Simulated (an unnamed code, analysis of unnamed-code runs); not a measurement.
# Reproducing a measured hyperfine coupling: V_K centre in CaF2

Subject: V_K centre in CaF2. Wanted: its hyperfine coupling, in one set-up (PBE0, 24-site cell, PBE lattice, 420 eV, k: the zone centre alone, relaxed with the hybrid). The model is a cell of 24 host atoms. The isotropic coupling follows from the spin density at the nucleus, the nuclear g-factor and the total spin. Exact exchange opens the gap, stiffens bonds and lessens the self-interaction error, at many times the cost.

**The experiment.** 19F of the F2- molecule, contact part, printed as 267 G: 748.3 MHz, by EPR (spin resonance) (quoted in “Geometry and charge distribution of H centres in the fluorite structure”, 1981, S Parker, K S Song, C R A Catlow and A M Stoneham, quoting earlier work (1974)). The calculation is set beside it at the end.

Method: plane-wave PAW DFT, PBE0; relaxation of all atoms of a defect supercell, in the unnamed code.

In doubt: the hybrid run may have settled on a false gap or state (step 2), so the values of those runs are not to be relied on.

**1. The structure**

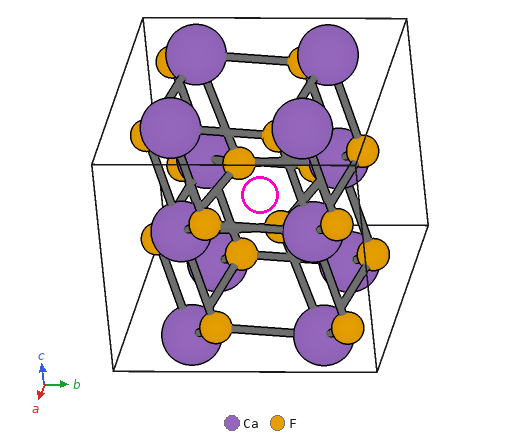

Start, viewed slightly off an axis; calcium purple, fluorine orange. A ring marks the centre wherever it is empty. Some periodic images of atoms are drawn too.

The cell holds 24 atoms: 8 Ca and 16 F. Cell: a = 7.793 Å, b = 7.793 Å, c = 7.793 Å, α = 60.0°, β = 60.0°, γ = 60.0°. It derives from CaF2 (space group Fm-3m). Nearest the centre at fractional (0.250, 0.250, 0.500): F5 at 0.99 Å, F3 at 0.99 Å, Ca16 at 1.95 Å, Ca10 at 1.95 Å, F8 at 3.08 Å, F15 at 3.08 Å, F11 at 3.08 Å, F18 at 3.08 Å. The cell carries charge +1.

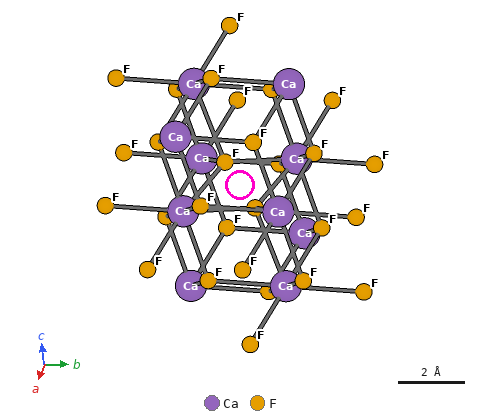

The atoms within 5 Å of the centre. A ring marks the centre wherever it is empty.

The host's primitive cell comes from a first run (plane-wave PAW DFT, PBE; relaxation of the host's cell and atoms): vectors of 3.896, 3.896 and 3.896 Å. That is 13.94 Å³ an atom, 2.7 % over the diffraction cell's volume. The supercell is built on it.

**2. Relaxation, charge +1**

Every later number rests on the structure around the defect, so the atoms are relaxed at the host's lattice first.

Contents of relax/input.yaml:

```yaml
relax:
  f_tol: 0.02
  max_steps: 80
  escape_saddle: false
crystal:
  lattice:
    - [0.0, 5.51043522, 5.51043522]
    - [5.51043522, 0.0, 5.51043522]
    - [5.51043522, 5.51043522, 0.0]
  atoms:
    - { symbol: Ca, position: [0.0, 0.0, 0.0] }
    - { symbol: F, position: [0.125, 0.125, 0.125] }
    - { symbol: F, position: [0.339567227, 0.339567227, 0.410432773] }
    - { symbol: Ca, position: [0.0, 0.0, 0.5] }
    - { symbol: F, position: [0.160432773, 0.160432773, 0.589567227] }
    - { symbol: F, position: [0.375, 0.375, 0.875] }
    - { symbol: Ca, position: [0.0, 0.5, 0.0] }
    - { symbol: F, position: [0.125, 0.625, 0.125] }
    - { symbol: F, position: [0.375, 0.875, 0.375] }
    - { symbol: Ca, position: [0.0, 0.5, 0.5] }
    - { symbol: F, position: [0.125, 0.625, 0.625] }
    - { symbol: F, position: [0.375, 0.875, 0.875] }
    - { symbol: Ca, position: [0.5, 0.0, 0.0] }
    - { symbol: F, position: [0.625, 0.125, 0.125] }
    - { symbol: F, position: [0.875, 0.375, 0.375] }
    - { symbol: Ca, position: [0.5, 0.0, 0.5] }
    - { symbol: F, position: [0.625, 0.125, 0.625] }
    - { symbol: F, position: [0.875, 0.375, 0.875] }
    - { symbol: Ca, position: [0.5, 0.5, 0.0] }
    - { symbol: F, position: [0.625, 0.625, 0.125] }
    - { symbol: F, position: [0.875, 0.875, 0.375] }
    - { symbol: Ca, position: [0.5, 0.5, 0.5] }
    - { symbol: F, position: [0.625, 0.625, 0.625] }
    - { symbol: F, position: [0.875, 0.875, 0.875] }
total_charge: 1
basis:
  ecutwfc: 420
  xc_grid: 2
hamiltonian:
  xc: pbe0
kpoints:
  mp_grid: { grid: [1, 1, 1] }
magnetization:
  spin_polarized: true
  initial_magnetization: 1
  spin_locking: { lock_magnetization: hard }
scf:
  occupations: { method: fermi_dirac, width: 0.01 }
  max_iter: 120
output:
  forces: true
checkpoint:
  write: "../relax.run"
  compress: false
  write_wavefunctions: true
  write_every: 100000
```

Started as:

```sh
$ dft run input.yaml --threads 2 --pin off --max-ram 3768MiB --backend cpu --events-out ev --progress --plain --runs-dir out
```

Numbers of over 12 decimals in the logs are rounded to 6 here.

Log:

```text
[... repeated set-up lines and file paths are left out, and long positions are rounded to six places ...]
Engine: dft, x86_64-unknown-linux-gnu
Pseudopotentials: kind: paw
Pseudopotential: Ca, paw, valence charge 10, recommended cutoff 420 eV (normal), Ca.paw
Pseudopotential: F, paw, valence charge 7, recommended cutoff 420 eV (normal), F.paw
Functional definition: PBE0
  parameter a = 0.25
  parameter kappa = 0.804
  parameter beta = 0.066725
  exchange = (1 - a)*pbe_x(kappa = kappa, mu = beta*pi^2/3) + a*exact_x
  correlation = pbe_c(beta = beta)
Crystal: 24 atoms, lattice volume = 334.648 Å³
Basis set: ecut = 420 eV, 6567 PW (Γ), exchange–correlation on 108×108×108 points (8 copies of the dense FFT grid, shifted against one another)
Bands: 120, of which v1, the nominal top of the filled ones, is band 96 counted from 1 (95 counted from 0)
Symmetry: 8 space group operations
Space group: Immm (ITA 71), of the structure as read, at distance tolerance 6.9e-5 Å
Magnetic group: BNS 71.533 (UNI 631), of the structure as read, at distance tolerance 6.9e-5 Å
k-points: 1
Non-local potential: Ca, projectors of the file, l = 0: 3, l = 1: 2, l = 2: 2
Non-local potential: F, projectors of the file, l = 0: 2, l = 1: 2, l = 2: 1
PAW form: soft (Blöchl's): semilocal exchange-correlation on the pseudo side does not see the compensation charge
PAW frozen core: Ca, regenerated for the run's functional, and the local potential with it (the file was generated under x = pbe(κ = 0.804, μ = 0.219515), c = pbe(β = 0.066725))
PAW frozen core: F, regenerated for the run's functional, and the local potential with it (the file was generated under x = pbe(κ = 0.804, μ = 0.219515), c = pbe(β = 0.066725))
PAW one-centre angular grid: Ca, 110 points (default); XC on 64 Gauss nodes
PAW one-centre angular grid: F, 110 points (default); XC on 64 Gauss nodes
Initial density: superposition of atomic densities (chi_scale 0.1, normalization cell, long waves kept (reshape's long-wave potential 0.05 eV rms))
Starting moments: Σ|m| = 1 μB on 24 of 24 sites
Initial wavefunctions: pseudopotential atomic-orbital guess
Functional: x = pbe(κ = 0.804, μ = 0.219515), c = pbe(β = 0.066725), warm-up for x = 0.75 pbe(κ = 0.804, μ = 0.219515) + 0.25 exact, c = pbe(β = 0.066725)
iter 1 solved again at ethr=3.98e-2 eV; its pass at ethr=1.00e-1 eV (dr2=7.60e1 eV) is discarded
SCF iter   1: F=—  HF=-27544.757012 eV  |F-HF|=—  |Δ(HF+E_count)|=         —  Δρ=8.06e-2 (↑7.04e-2 ↓8.06e-2)  dr2=7.66e1  dr2_m=7.41e-1  M=1.000 μB ∫|m|=1.072 μB  β_m=0.30  ethr=3.98e-2  ⟨swp⟩=4.0  Hψ=1369  notcnv=0
preconditioner: auto → none  [insulator: Δε(μ)=0.763 eV  Ē_g=15.691 eV  σ=0.010 eV  W_gap=1.00  n_scr=64 (ndim 8)  ℏωp=26.9 eV  f_vac=0.000  D(μ)=0.00/eV (n_scr^D=0)]
SCF iter   2: F=—  HF=-27522.955594 eV  |F-HF|=—  |Δ(HF+E_count)|=    2.18e1  Δρ=3.16e-2 (↑2.36e-2 ↓3.16e-2)  dr2=1.07e1  dr2_m=1.73e-1  M=1.000 μB ∫|m|=1.055 μB  β_m=0.31  ethr=3.98e-2  ⟨swp⟩=7.5  Hψ=664  notcnv=0
SCF iter   3: F=—  HF=-27521.556610 eV  |F-HF|=—  |Δ(HF+E_count)|=    1.40e0  Δρ=3.54e-2 (↑1.25e-2 ↓3.54e-2)  dr2=6.86e0  dr2_m=7.08e-1  M=1.000 μB ∫|m|=1.113 μB  β_m=0.30  ethr=5.59e-3  ⟨swp⟩=9.5  Hψ=668  notcnv=0
SCF iter   4: F=—  HF=-27520.322171 eV  |F-HF|=—  |Δ(HF+E_count)|=    1.23e0  Δρ=1.87e-2 (↑8.65e-3 ↓1.87e-2)  dr2=2.36e0  dr2_m=1.38e-1  M=1.000 μB ∫|m|=1.089 μB  β_m=0.31  ethr=3.59e-3  ⟨swp⟩=7.0  Hψ=559  notcnv=0  defer=2
SCF iter   5: F=—  HF=-27520.292821 eV  |F-HF|=—  |Δ(HF+E_count)|=   2.94e-2  Δρ=1.81e-2 (↑4.75e-3 ↓1.81e-2)  dr2=1.04e0  dr2_m=2.75e-1  M=1.000 μB ∫|m|=1.091 μB  β_m=0.30  ethr=1.24e-3  ⟨swp⟩=6.5  Hψ=555  notcnv=0
SCF iter   6: F=—  HF=-27520.285518 eV  |F-HF|=—  |Δ(HF+E_count)|=   7.30e-3  Δρ=1.51e-2 (↑2.73e-3 ↓1.51e-2)  dr2=7.10e-1  dr2_m=1.95e-1  M=1.000 μB ∫|m|=1.089 μB  β_m=0.49  ethr=5.47e-4  ⟨swp⟩=6.0  Hψ=497  notcnv=0
SCF iter   7: F=—  HF=-27520.330764 eV  |F-HF|=—  |Δ(HF+E_count)|=   4.52e-2  Δρ=1.52e-2 (↑1.47e-3 ↓1.52e-2)  dr2=8.98e-1  dr2_m=1.69e-1  M=1.000 μB ∫|m|=1.105 μB  β_m=0.37  ethr=3.72e-4  ⟨swp⟩=6.0  Hψ=522  notcnv=0
SCF iter   8: F=—  HF=-27520.307772 eV  |F-HF|=—  |Δ(HF+E_count)|=   2.30e-2  Δρ=8.82e-3 (↑1.11e-3 ↓8.82e-3)  dr2=2.98e-1  dr2_m=5.61e-2  M=1.000 μB ∫|m|=1.098 μB  β_m=0.37  ethr=3.72e-4  ⟨swp⟩=2.5  Hψ=481  notcnv=0
SCF iter   9: F=—  HF=-27520.300813 eV  |F-HF|=—  |Δ(HF+E_count)|=   6.96e-3  Δρ=5.28e-3 (↑5.48e-4 ↓5.28e-3)  dr2=1.05e-1  dr2_m=2.05e-2  M=1.000 μB ∫|m|=1.097 μB  β_m=0.37  ethr=1.56e-4  ⟨swp⟩=2.5  Hψ=481  notcnv=0
iter 10 solved again at ethr=1.32e-6 eV; its pass at ethr=5.51e-5 eV (dr2=2.51e-3 eV) is discarded
SCF iter  10: F=—  HF=-27520.297721 eV  |F-HF|=—  |Δ(HF+E_count)|=   3.09e-3  Δρ=1.02e-3 (↑2.12e-4 ↓1.02e-3)  dr2=2.79e-3  dr2_m=8.00e-4  M=1.000 μB ∫|m|=1.097 μB  β_m=0.38  ethr=1.32e-6  ⟨swp⟩=7.0  Hψ=1152  notcnv=0
SCF iter  11: F=—  HF=-27520.297525 eV  |F-HF|=—  |Δ(HF+E_count)|=   1.96e-4  Δρ=4.16e-4 (↑1.26e-4 ↓4.16e-4)  dr2=5.20e-4  dr2_m=1.32e-4  M=1.000 μB ∫|m|=1.097 μB  β_m=0.49  ethr=1.32e-6  ⟨swp⟩=4.0  Hψ=486  notcnv=0
SCF iter  12: F=—  HF=-27520.297590 eV  |F-HF|=—  |Δ(HF+E_count)|=   6.49e-5  Δρ=6.87e-4 (↑7.66e-5 ↓6.87e-4)  dr2=1.45e-3  dr2_m=3.72e-4  M=1.000 μB ∫|m|=1.098 μB  β_m=0.38  ethr=2.72e-7  ⟨swp⟩=3.0  Hψ=499  notcnv=0  recentre
SCF iter  13: F=—  HF=-27520.297522 eV  |F-HF|=—  |Δ(HF+E_count)|=   6.70e-5  Δρ=1.13e-4 (↑5.55e-5 ↓1.13e-4)  dr2=2.54e-5  dr2_m=1.38e-5  M=1.000 μB ∫|m|=1.098 μB  β_m=0.40  ethr=2.72e-7  ⟨swp⟩=3.0  Hψ=447  notcnv=0
SCF iter  14: F=—  HF=-27520.297530 eV  |F-HF|=—  |Δ(HF+E_count)|=   7.28e-6  Δρ=1.20e-4 (↑1.77e-5 ↓1.20e-4)  dr2=5.53e-5  dr2_m=1.07e-5  M=1.000 μB ∫|m|=1.098 μB  β_m=0.40  ethr=1.33e-8  ⟨swp⟩=4.5  Hψ=577  notcnv=0
SCF iter  15: F=—  HF=-27520.297528 eV  |F-HF|=—  |Δ(HF+E_count)|=   1.81e-6  Δρ=2.45e-5 (↑7.28e-6 ↓2.45e-5)  dr2=1.36e-6  dr2_m=5.68e-7  M=1.000 μB ∫|m|=1.098 μB  β_m=0.55  ethr=1.33e-8  ⟨swp⟩=2.0  Hψ=442  notcnv=0
SCF iter  16: F=—  HF=-27520.297529 eV  |F-HF|=—  |Δ(HF+E_count)|=   5.59e-7  Δρ=2.84e-5 (↑9.91e-6 ↓2.84e-5)  dr2=4.48e-6  dr2_m=3.59e-7  M=1.000 μB ∫|m|=1.098 μB  β_m=0.55  ethr=7.11e-10  ⟨swp⟩=4.5  Hψ=582  notcnv=0
SCF iter  17: F=—  HF=-27520.297528 eV  |F-HF|=—  |Δ(HF+E_count)|=   4.33e-7  Δρ=9.36e-6 (↑2.71e-6 ↓9.36e-6)  dr2=2.54e-7  dr2_m=8.32e-8  M=1.000 μB ∫|m|=1.098 μB  β_m=0.58  ethr=7.11e-10  ⟨swp⟩=3.0  Hψ=472  notcnv=0
SCF iter  18: F=—  HF=-27520.297528 eV  |F-HF|=—  |Δ(HF+E_count)|=   1.29e-8  Δρ=6.58e-6 (↑1.01e-6 ↓6.58e-6)  dr2=1.30e-7  dr2_m=3.75e-8  M=1.000 μB ∫|m|=1.098 μB  β_m=0.77  ethr=1.33e-10  ⟨swp⟩=3.5  Hψ=460  notcnv=0
[...]
relax step   3: F+E_penalty+E_count = -27528.47378830 eV  Δ(F+E_penalty+E_count) = -1.412e-1 eV  max|allowed force component| = 2.132e-1 eV/Å  Δτ_max = 0.0580 Å  (10 SCF iters, dr2 threshold 1.16e-5 eV, accepted)
relax step   4: F+E_penalty+E_count = -27528.48991902 eV  Δ(F+E_penalty+E_count) = -1.613e-2 eV  max|allowed force component| = 1.119e-1 eV/Å  Δτ_max = 0.0181 Å  (9 SCF iters, dr2 threshold 2.84e-6 eV, accepted)
relax step   5: F+E_penalty+E_count = -27528.49428405 eV  Δ(F+E_penalty+E_count) = -4.365e-3 eV  max|allowed force component| = 1.778e-2 eV/Å  Δτ_max = 0.0149 Å  (9 SCF iters, dr2 threshold 3.07e-6 eV, accepted)
iter 1 solved again at ethr=2.40e-12 eV; its pass at ethr=1.00e-1 eV (dr2=4.58e-9 eV) is discarded
SCF iter   1: F=—  HF=-27528.494284 eV  |F-HF|=—  |Δ(HF+E_count)|=         —  Δρ=1.30e-6 (↑1.29e-6 ↓1.30e-6)  dr2=8.15e-9  dr2_m=8.18e-10  M=1.000 μB ∫|m|=1.115 μB  β_m=0.30  ethr=3.94e-12 (applied; sched 2.40e-12)  ⟨swp⟩=11.5  Hψ=1195  notcnv=0
SCF iter   2: F=-27528.494284 eV  HF=-27528.494284 eV  |F-HF|=7.57e-10  |Δ(HF+E_count)|=   1.06e-9  Δρ=8.41e-7 (↑8.18e-7 ↓8.41e-7)  dr2=3.01e-9  dr2_m=4.29e-10  M=1.000 μB ∫|m|=1.115 μB  ethr=2.40e-12  ⟨swp⟩=4.0  Hψ=446  notcnv=0  defer=2
SCF 14 converged in 2 iterations: F = -27528.494284 eV  dr2 = 3.01e-9
  Residual-converged pass: ⟨swp⟩=2.0  Hψ=301  notcnv=0  max |occ|·‖R‖ = 6.7e-6 eV (tolerance 6.7e-6 eV)  dr2=2.90e-9  dr2_m=4.29e-10  dr2_onsite=2.35e-10  max |Δocc| = 0.0e0
hybrid outer 1: dexx = +4.657e-10 eV, tail = 7.35e-9 eV
SCF iter   1: F=—  HF=-27528.494284 eV  |F-HF|=—  |Δ(HF+E_count)|=         —  Δρ=8.29e-7 (↑8.00e-7 ↓8.29e-7)  dr2=2.76e-9  dr2_m=4.37e-10  M=1.000 μB ∫|m|=1.115 μB  β_m=0.30  ethr=1.92e-11  ⟨swp⟩=12.0  Hψ=711  notcnv=0
SCF iter   2: F=-27528.494284 eV  HF=-27528.494284 eV  |F-HF|=9.09e-11  |Δ(HF+E_count)|=  1.71e-10  Δρ=5.48e-7 (↑5.24e-7 ↓5.48e-7)  dr2=9.79e-10  dr2_m=2.30e-10  M=1.000 μB ∫|m|=1.115 μB  ethr=1.84e-12 (applied; sched 1.45e-12)  ⟨swp⟩=4.5  Hψ=443  notcnv=0  defer=1
SCF 15 converged in 2 iterations: F = -27528.494284 eV  dr2 = 9.79e-10
  Residual-converged pass: ⟨swp⟩=2.0  Hψ=431  notcnv=0  max |occ|·‖R‖ = 2.8e-7 eV (tolerance 8.9e-7 eV)  dr2=9.56e-10  dr2_m=2.30e-10  dr2_onsite=9.68e-11  max |Δocc| = 0.0e0
hybrid outer 2: dexx = +2.542e-11 eV, tail = 2.61e-9 eV, Δε = 5.14e-6 eV (about 1.37e-5 eV left of the loop's levels), ΔF = 3.38e-5 eV/Å (tail 1.00e-3)
this state was not tested for a lower state beside it, because the functional holds exact exchange (a hybrid, or Hartree-Fock), whose exchange loop this test does not read (fock_operator); [...]
relax step   6: F+E_penalty+E_count = -27528.49428405 eV  Δ(F+E_penalty+E_count) = -4.511e-9 eV  max|allowed force component| = 1.797e-2 eV/Å  Δτ_max = 0.0000 Å  (4 SCF iters, accepted)
hybrid SCF converged: 2 outer / 4 inner (+0 warm-up), last move |dexx| = 2.54e-11 eV, tail = 2.61e-9 eV
Magnetization: 1.0000 μB (96.0000 up, 95.0000 down)
Absolute magnetization: 1.1185 μB (∫|ρ↑−ρ↓|, with the PAW one-centre terms)
Spin contamination: 0.0062 ħ² per cell (⟨S²⟩ above its minimum at these occupations)
Per-site moments (μB) at R_I (Å): [(6.727952974453906e-5, 0.953947), (-4.950706889701864e-5, 0.963175), (0.474004, 0.805083), [... 21 left out ...]
Free energy (F): -27528.494284 eV
Harris-Foulkes:  -27528.494284 eV  (|F-HF|=9.09e-11)
Internal energy: -27528.494284 eV  (E = F + TS)
E sigma→0 (E₀):  -27528.494284 eV
Fermi energy:    2.738527 (↑ 6.093691, ↓ 2.733989) eV
--- Per-component energies (eV) ---
  E_band       = -2060.421632
  E_kinetic    = 5558.613988
  E_local      = -14587.288876  (includes V_loc(G=0)·N_el)
  E_nonlocal   = 1656.506198
  E_hartree    = 5213.485819
  E_xc         = -1835.478578
  E_vxc        = -2322.822028  (∫ρ·V_xc dr)
  E_exx        = -736.081947  (= α·E_x^exact, valence–valence)
  E_paw        = -9897.338999  (= ΣΔE_a)
  E_vpaw       = -1320.271220  (= ΣTr[D̂ρ^β])
  E_aug_tail   = 0.032642  (compensation charges beyond the density's cutoff)
  E_ewald      = -12899.324170
  E_core_change = -1.620359  (= ΣΔE_core)
  E_smearing   = -0.000000  (= −TS)
  E_closure    = -0.000000  (closes the sum)
  E_deformation_potential = 14.677890  (in the stress; not in F)
  Σ components = -27528.494284   (vs F -27528.494284, Δ=-3.64e-12)
--- Forces (eV/Å), atoms counted from 1 ---
  atom   1  Ca    -0.00584281    -0.00584281     0.00624215
  atom   2  F     -0.00000000    -0.00000000     0.00879730
  atom   3  F      0.00000000     0.00000000     0.00006276
  atom   4  Ca     0.00584281     0.00584281     0.00624215
  atom   5  F      0.00000000     0.00000000    -0.00006276
  atom   6  F     -0.00000000    -0.00000000    -0.00879730
  atom   7  Ca    -0.00158786     0.00158786    -0.00000000
  atom   8  F     -0.01093731     0.00605966     0.00068257
  atom   9  F      0.00605966    -0.01093731    -0.00068257
  atom  10  Ca     0.00029761    -0.00029761    -0.00000000
  atom  11  F     -0.00605966     0.01093731     0.00068257
  atom  12  F      0.01093731    -0.00605966    -0.00068257
  atom  13  Ca     0.00158786    -0.00158786     0.00000000
  atom  14  F      0.00605966    -0.01093731     0.00068257
  atom  15  F     -0.01093731     0.00605966    -0.00068257
  atom  16  Ca    -0.00029761     0.00029761     0.00000000
  atom  17  F      0.01093731    -0.00605966     0.00068257
  atom  18  F     -0.00605966     0.01093731    -0.00068257
  atom  19  Ca     0.00584281     0.00584281    -0.00624215
  atom  20  F     -0.00000000    -0.00000000    -0.01445465
  atom  21  F     -0.00000000     0.00000000    -0.01797069
  atom  22  Ca    -0.00584281    -0.00584281    -0.00624215
  atom  23  F     -0.00000000     0.00000000     0.01797069
  atom  24  F     -0.00000000    -0.00000000     0.01445465
  max |Σ_I F_I| component: 1.73e-18 eV/Å
--- Band table (eV) ---
  k-point 0 ↑: bands = ["-37.0796", "-37.0660", "-37.0343", "-37.0274", [... 101 left out ...] "13.8029", "13.8515", "13.8718", "13.8741"]
  k-point 0 ↓: bands = ["-37.0798", "-37.0662", "-37.0342", "-37.0273", [... 101 left out ...] "13.8228", "13.8531", "13.8736", "13.8836"]
  guard bands above this table: 11 of the run's 120 bands. The solve was not asked for them (output.publish_guard_bands: true or output.eigenvalues: true publishes all)
--- Relaxed structure (6 steps of the walk, 6 accepted, 0 SCFs on fresh bases) ---
  F+E_penalty+E_count = -27528.49428405 eV   max|allowed force component| = 1.797e-2 eV/Å
  atoms:
    - { symbol: Ca, position: [0.000510, 0.000510, 0.008208] }
    - { symbol: F, position: [0.126126, 0.126126, 0.123874] }
    - { symbol: F, position: [0.338546, 0.338546, 0.411454] }
    - { symbol: Ca, position: [0.000510, 0.000510, 0.490772] }
    - { symbol: F, position: [0.161454, 0.161454, 0.588546] }
    - { symbol: F, position: [0.373874, 0.373874, 0.876126] }
    - { symbol: Ca, position: [0.000593, 0.499407, 5.551115123125783e-17] }
    - { symbol: F, position: [0.125786, 0.625105, 0.130200] }
    - { symbol: F, position: [0.374214, 0.874895, 0.381091] }
    - { symbol: Ca, position: [-0.023241, 0.523241, 0.500000] }
    - { symbol: F, position: [0.125786, 0.625105, 0.618909] }
    - { symbol: F, position: [0.374214, 0.874895, 0.869800] }
    - { symbol: Ca, position: [0.499407, 0.000593, 5.551115123125783e-17] }
    - { symbol: F, position: [0.625105, 0.125786, 0.130200] }
    - { symbol: F, position: [0.874895, 0.374214, 0.381091] }
    - { symbol: Ca, position: [0.523241, -0.023241, 0.500000] }
    - { symbol: F, position: [0.625105, 0.125786, 0.618909] }
    - { symbol: F, position: [0.874895, 0.374214, 0.869800] }
    - { symbol: Ca, position: [0.499490, 0.499490, -0.008208] }
    - { symbol: F, position: [0.611486, 0.611486, 0.138514] }
    - { symbol: F, position: [0.878348, 0.878348, 0.371652] }
    - { symbol: Ca, position: [0.499490, 0.499490, 0.509228] }
    - { symbol: F, position: [0.621652, 0.621652, 0.628348] }
    - { symbol: F, position: [0.888514, 0.888514, 0.861486] }
```

Wall time 1.9 min (2 threads of Intel Xeon Platinum 8488C (Sapphire Rapids), shared host); peak memory 0.86 GiB; 3.8 min of CPU time.

(Continued in part 2 of 2.)

[Logs are printed without paths, hosts, clocks, repeated set-up lines and the standing remarks that a program may print on its own settings, such as how far it seeks lower states.]

[Hosts, paths, dates, database ids (printed as entryN), source tags and the programs' standing remarks are cut or masked in the printed files.]

[For some hosts the program warned that the k-mesh of the response run may be too coarse for force constants and the static dielectric constant; such warnings are not shown here.]
